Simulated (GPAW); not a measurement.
## Electronic structure of CuI in real space

The calculation's input:

```
from ase import Atoms
from ase.dft.bandgap import bandgap
from ase.io import write
from ase.units import Bohr, GPa
from gpaw import GPAW, PW, setup_paths
from gpaw.elf import elf_from_dft_calculation

setup_paths.insert(0, '.')

atoms = Atoms(['I', 'I', 'Cu', 'Cu'],
              cell=[[4.09019619, 0.0, 0.0],
                    [0.0, 4.09019619, 0.0],
                    [0.0, 0.0, 6.55145804]],
              scaled_positions=[[0.0, 0.5, 0.74303436],
                                [0.5, 0.0, 0.25696564],
                                [0.0, 0.0, 0.0],
                                [0.5, 0.5, 0.0]],
              pbc=True)

calc = GPAW(mode=PW(600),
            xc='PBEsol',
            kpts={'size': (7, 7, 4), 'gamma': True},
            occupations={'name': 'fermi-dirac', 'width': 0.05},
            nbands=34,
            convergence={'density': 1e-05, 'energy': 1e-05},
            maxiter=150,
            txt='gpaw.txt')
atoms.calc = calc
energy = atoms.get_potential_energy()
forces = atoms.get_forces()
stress = atoms.get_stress()
calc.write('gs.gpw')
write('result.traj', atoms)
print(f'Energy: {energy:.6f} eV')
print('Forces (eV/A):')
print(forces.round(4))
print('Stress (GPa):', (stress / GPa).round(3))
print('Fermi level:', round(calc.get_fermi_level(), 4), 'eV')
print(f'Gap: {bandgap(calc)[0]:.4f} eV, direct: {bandgap(calc, direct=True)[0]:.4f} eV')

# fields on the real-space grid
write('density.cube', atoms, data=calc.get_pseudo_density() * Bohr**3)
write('potential.cube', atoms, data=calc.get_electrostatic_potential())
write('elf.cube', atoms, data=elf_from_dft_calculation(calc).data)
```

Run with:

```sh
gpaw-setup -f PBEsol Cu I
OMP_NUM_THREADS=1 python run.py
```

Below, planes, directions and counts refer to the conventional cell (a = 4.09 Å, b = 4.09 Å, c = 6.55 Å, α = 90.00°, β = 90.00°, γ = 90.00°).

Space group P4/nmm; a structure from a database of computed crystals, not necessarily the ambient phase.

The calculation used Kohn-Sham DFT of a periodic cell, PBEsol, PAW data sets made by gpaw-setup for the functional (GPAW).

In a PAW calculation such maps are meaningful between the atoms, not at the nuclei.

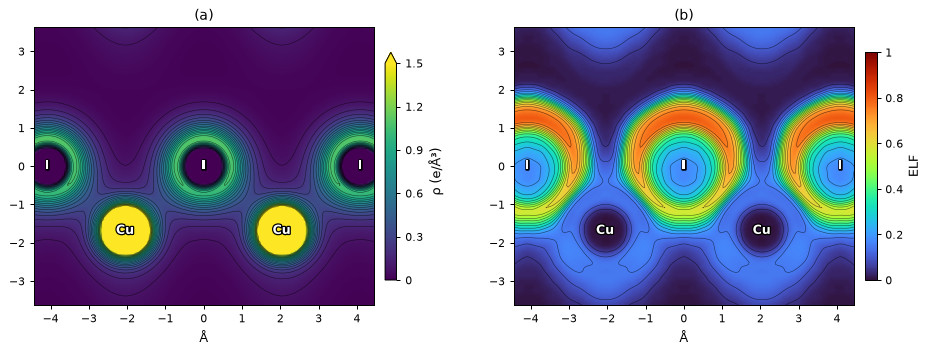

Figure 1. (a) valence pseudo-density; (b) electron localisation function on the (010) plane of the conventional cell.

> What does the map show?

Atoms in the plane: I and Cu. Cu–I (2.65 Å): the density is about 0.38 e/Å³ at the midpoint, with its minimum of 0.34 e/Å³ about 1.2 Å from Cu; the ELF is about 0.50 at the midpoint. Between the atoms the lowest density in this plane is 0.008 e/Å³.

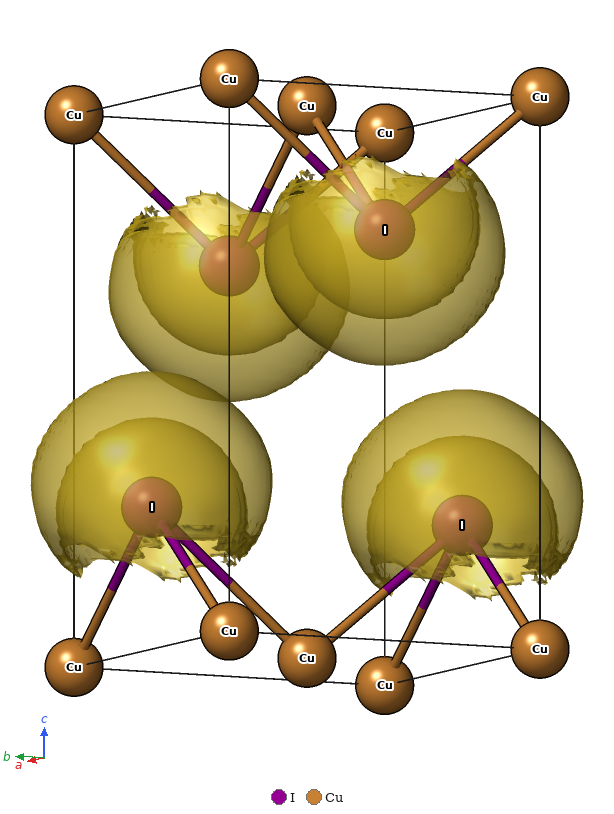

Figure 2. Isosurface of the ELF at 0.65 (yellow), seen at an oblique angle. Only the valence region is drawn (cores and ρ < 0.01 e/Å³ removed). Sticks mark near contacts.

> Describe the localisation domains.

The ELF exceeds this value in two regions wrapped around I (the valence shell of each), counted in one cell of 4 atoms. Regions shared between cells count once.

> Does the calculation give a band gap?

It is gapped, with a Kohn–Sham gap of 1.5 eV on the k-point mesh (the band edges may lie off the mesh, which would make the gap smaller).

The PBEsol single point behind this (4 atoms in its input) took 68 s (wall time) on one thread of Arm Neoverse V2. The host was shared, so the time is rough.
